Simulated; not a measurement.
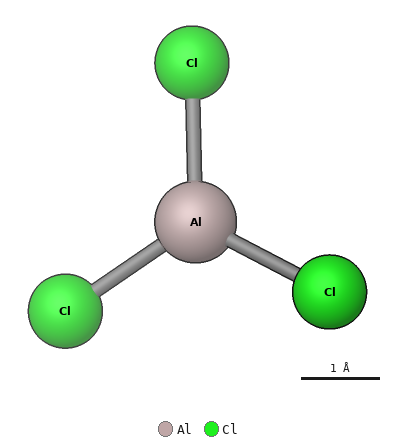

**Figure 1.** The structure (ball-and-stick view, seen at an oblique angle). Sticks mark near contacts. Bond lengths as drawn: Al–Cl 2.07 Å.

# AlCl3: single-point calculation

System: AlCl3.
Method: RKS r2SCAN0-D4/def2-TZVPP.

The geometry comes from this level: PBE0-D4/def2-TZVP.

### The input
```yaml
crystal:
  periodic: [false, false, false]
  atoms:
    - {symbol: Al, position_ang: [-1.624975, 0.772806, -0.049420]}
    - {symbol: Cl, position_ang: [-1.024864, 0.807756, -2.028895]}
    - {symbol: Cl, position_ang: [-2.408164, -0.960808, 0.763479]}
    - {symbol: Cl, position_ang: [-1.442520, 2.471667, 1.116836]}
basis:
  gaussian: {orbitals: def2-TZVPP}
hamiltonian: {xc: {name: r2SCAN0}, dispersion: d4}
```

Launch command:
```bash
dft run in.yaml --threads 8 --pin off --events-out ev --progress --plain --max-ram 19148MiB
```

### The program's output
```
Functional definition: r2SCAN0
  name "r2SCAN0"
  cite "Bursch, Neugebauer, Ehlert & Grimme, J. Chem. Phys. 156, 134105 (2022) doi:10.1063/5.0086040"
  cite "Furness, Kaplan, Ning, Perdew & Sun, J. Phys. Chem. Lett. 11, 8208 (2020) doi:10.1021/acs.jpclett.0c02405"
  cite "Furness, Kaplan, Ning, Perdew & Sun, J. Phys. Chem. Lett. 11, 9248 (2020) doi:10.1021/acs.jpclett.0c03077"
  parent r2scan
  parameter a = 0.25
  parameter k0 = 0.174
  parameter k1 = 0.065
  parameter a1 = 4.9479
  exchange = (1 - a)*r2scan_x(k0 = k0, k1 = k1, a1 = a1) + a*exact_x
  correlation = r2scan_c
1275 factors; their error is unknown
mean field evaluation 1: about -44167.7491 eV, gradient 1.9e1 eV
mean field evaluation 2: about -44167.9857 eV, gradient 1.8e1 eV
mean field evaluation 4: about -44168.5816 eV, gradient 6.7e-1 eV
mean field evaluation 8: about -44168.6856 eV, gradient 8.6e-2 eV
mean field -44168.68561949 eV, -1623.1692579059 hartree, gradient 3.5e-5 eV, S^2 0.000000; 0 other end points of the search recorded, 0 dependent functions left out
reference -44168.68562734 eV, -1623.1692581944 hartree; 32, 32 occupied and 136, 136 virtual orbitals, 1275 factors
Total energy: -44168.72483881 eV, -1623.1706991894 hartree
```

### Summary

- outcome: converged
- total energy: −44168.7248 eV
- mean-field energy: −44168.6856 eV
- dispersion energy: −0.0392 eV
- SCF solution under orbital rotations: stable
- hardware: 8 threads of Oxide Virtual Turin-like, 27 GiB of memory available, shared host
- wall time: 1.4 s (CPU time 6.2 s)
- peak memory: 0.6 GiB
